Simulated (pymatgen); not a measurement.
# Which structure gives this powder pattern?

A compound of gallium and antimony in the ratio 1 : 1, with a density of 5.55 g/cm³, gives this powder pattern with X-rays of 1.2398 Å. What is its structure?

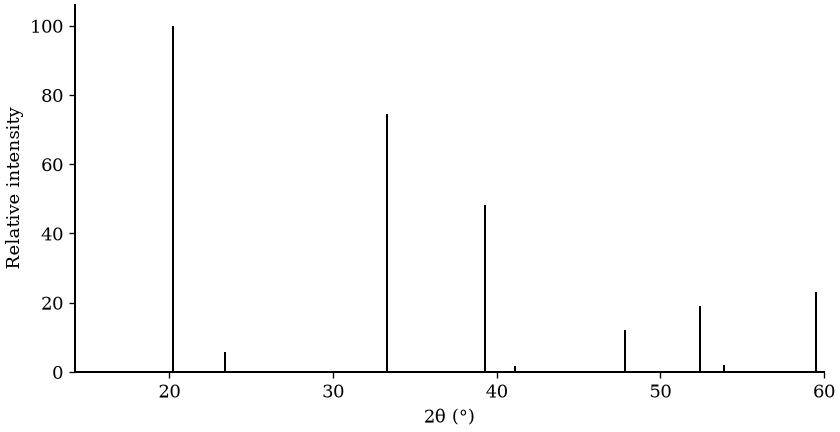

## Solution

1. With X-rays of 1.2398 Å the first seven lines stand at 2θ = 20.21°, 23.38°, 33.31°, 39.27°, 41.10°, 47.82° and 52.42°. Their sin² θ stand to each other as 3, 4, 8, 11, 12, 16 and 19, sums of three squares. Only lines with all indices odd or all even occur, so the lattice is face-centred cubic, with a = 6.118 Å.
2. A formula unit weighs 191.5 g/mol. With the density of 5.55 g/cm³ the cell holds ρa³N_A/M = 4.00 of them, so four.
3. Four gallium atoms on a face-centred lattice leave two likely places for the four antimony atoms: halfway along the edges (rock salt) or at a quarter of the cell's diagonals (zinc blende). In rock salt the two kinds scatter in phase for (200) and in opposite phase for (111); in zinc blende it is (200) that they weaken. Counting electrons, (200) should have about 9.3 times the intensity of (111) in rock salt and 0.06 times in zinc blende. The pattern shows 0.06, so it is zinc blende.

GaSb has the zinc blende structure, space group F4̄3m, a = 6.118 Å. Each atom has four neighbours of the other kind at √3a/4 = 2.65 Å. (The pattern is a simulation.)

The run (pymatgen, X-ray powder pattern, GaSb) took 1.5 s on 1 thread of Arm Neoverse V1, shared host.
